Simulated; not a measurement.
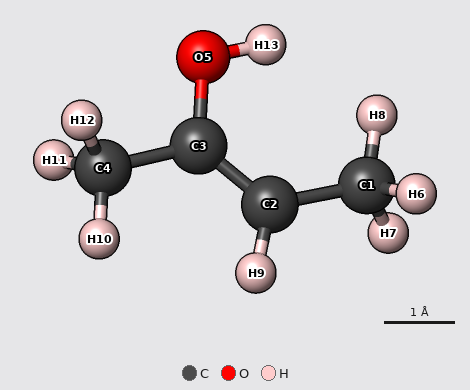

*The structure (ball-and-stick view, seen at a tilt; atoms are numbered from 1 in the order of the input).*

Bond lengths as drawn: C–C 1.33 to 1.49 Å, C–H 1.08 to 1.09 Å, C–O 1.36 Å and H–O 0.96 Å.

C4H8O: single-point calculation

The run: single-point calculation of C4H8O, SMILES CC=C(C)O. Method and program: RKS PBE0-D4/def2-TZVPP.

The geometry comes from this level: PBE0-D4/def2-TZVP.

What the program printed
```
Functional definition: PBE0
  name "PBE0"
  cite "Adamo & Barone, J. Chem. Phys. 110, 6158 (1999) doi:10.1063/1.478522"
  cite "Perdew, Burke & Ernzerhof, Phys. Rev. Lett. 77, 3865 (1996) doi:10.1103/PhysRevLett.77.3865"
  parent pbe
  parameter a = 0.25
  parameter kappa = 0.804
  parameter beta = 0.06672455060314922
  exchange = (1 - a)*pbe_x(kappa = kappa, mu = beta*pi^2/3) + a*exact_x
  correlation = pbe_c(beta = beta)
1343 factors; their error is unknown
mean field evaluation 1: about -6310.1168 eV, gradient 6.8e1 eV
mean field evaluation 2: about -6307.9840 eV, gradient 7.3e1 eV
mean field evaluation 4: about -6320.3234 eV, gradient 3.4e0 eV
mean field evaluation 8: about -6320.3445 eV, gradient 3.8e-2 eV
mean field evaluation 16: about -6320.3409 eV, gradient 1.0e-4 eV
mean field -6320.34085697 eV, -232.2682424127 hartree, gradient 2.4e-5 eV, S^2 0.000000; 0 other end points of the search recorded, 0 dependent functions left out
reference -6320.34089019 eV, -232.2682436335 hartree; 20, 20 occupied and 247, 247 virtual orbitals, 1343 factors
Total energy: -6320.52636469 eV, -232.2750596957 hartree
```

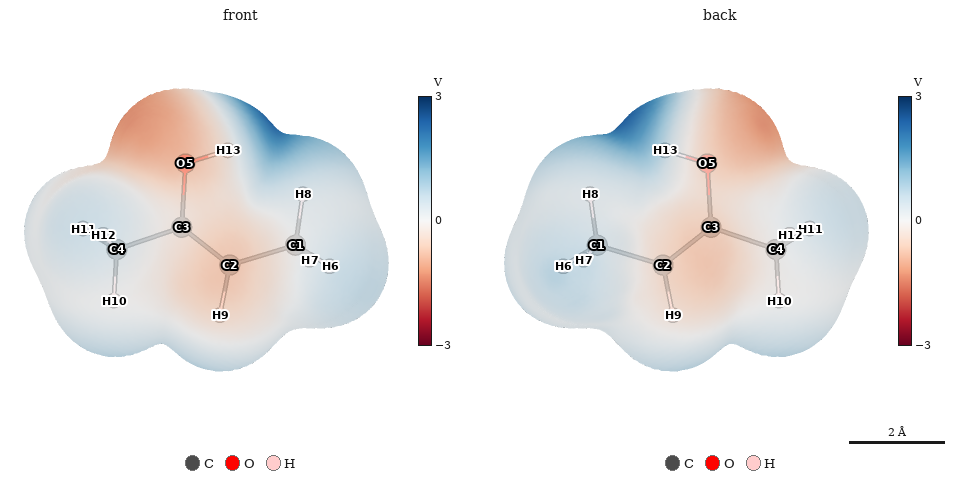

*The electrostatic potential painted on the density surface at 0.002 e/bohr³, seen at a tilt and from behind; the colour scale runs from red (negative) to blue (positive).*

A positive charge is drawn to the negative regions and a negative charge to the positive ones.

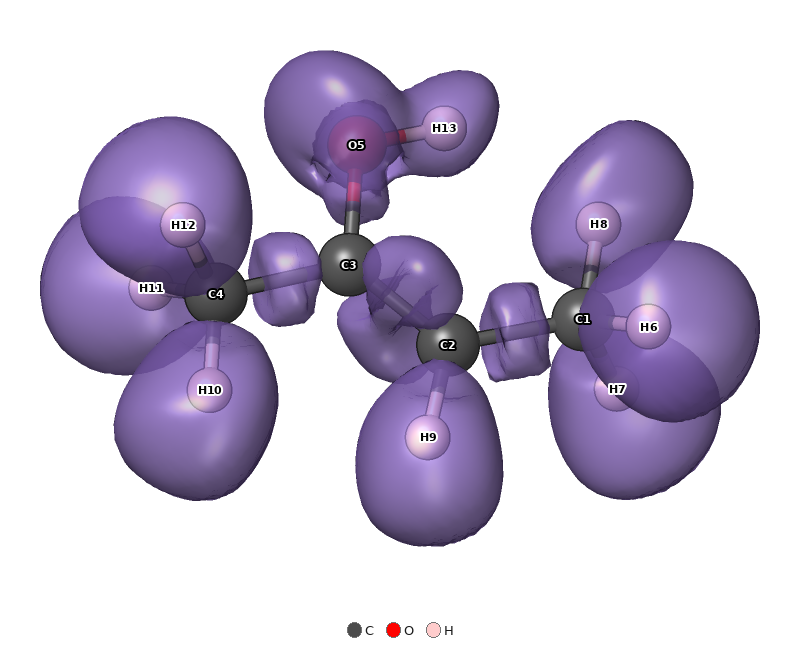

*Isosurface of the ELF at 0.75 (purple), seen at a tilt. Only the valence region is drawn (cores and ρ < 0.01 e/Å³ removed).*

Values along some short contacts: C–C (1.33 Å): the ELF peaks at about 0.95 between the atoms; a double or triple bond. C–O (1.36 Å): the ELF peaks at about 0.90 between the atoms (a polar covalent bond).

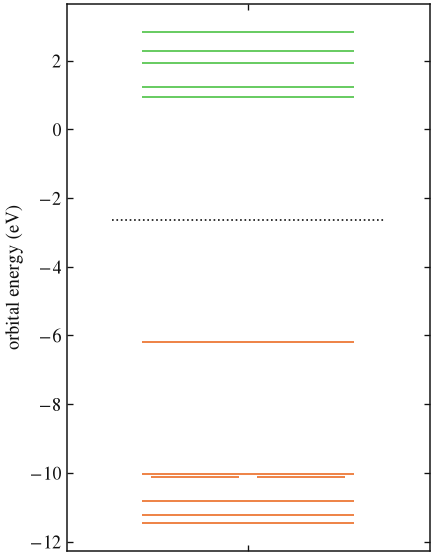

*Orbital energies near the frontier; the dotted line parts filled from empty levels, and levels within 0.02 eV of each other stand side by side.*

Highest filled −6.20 eV, lowest empty 0.93 eV, 7.13 eV apart.

The run was set up as follows.

Input
```yaml
crystal:
  periodic: [false, false, false]
  atoms:
    - {symbol: C, position_ang: [-1.458979, 0.672017, -1.068038]}
    - {symbol: C, position_ang: [-0.515542, -0.306632, -0.452883]}
    - {symbol: C, position_ang: [0.485713, -0.026704, 0.383200]}
    - {symbol: C, position_ang: [1.401161, -1.039459, 0.971448]}
    - {symbol: O, position_ang: [0.807649, 1.224293, 0.813050]}
    - {symbol: H, position_ang: [-1.409795, 0.642132, -2.161108]}
    - {symbol: H, position_ang: [-2.495750, 0.457694, -0.789869]}
    - {symbol: H, position_ang: [-1.267674, 1.709961, -0.777159]}
    - {symbol: H, position_ang: [-0.655177, -1.350568, -0.708659]}
    - {symbol: H, position_ang: [1.145248, -2.040654, 0.628004]}
    - {symbol: H, position_ang: [1.346153, -1.012792, 2.063383]}
    - {symbol: H, position_ang: [2.436616, -0.822051, 0.694646]}
    - {symbol: H, position_ang: [0.200777, 1.858161, 0.418784]}
basis:
  gaussian: {orbitals: def2-TZVPP}
hamiltonian: {xc: pbe0, dispersion: d4}
output: {orbitals: {seedname: orbitals}}
```

Launched with:
```bash
dft run in.yaml --threads 4 --pin off --events-out ev --progress --plain --max-ram 10444MiB
```

Results in brief

```json
{"quantity": "outcome", "value": "converged"}
{"quantity": "total energy", "value": "−6320.5264 eV"}
{"quantity": "mean-field energy", "value": "−6320.3409 eV"}
{"quantity": "dispersion energy", "value": "−0.1855 eV"}
{"quantity": "SCF solution under orbital rotations", "value": "stable"}
{"quantity": "HOMO", "value": "−6.20 eV"}
{"quantity": "LUMO", "value": "0.93 eV"}
{"quantity": "hardware", "value": "4 threads of Intel Xeon @ 2.90GHz, 163 GiB of memory available, shared host"}
{"quantity": "wall time", "value": "2.5 s (CPU time 7.6 s)"}
{"quantity": "peak memory", "value": "0.59 GiB"}
```
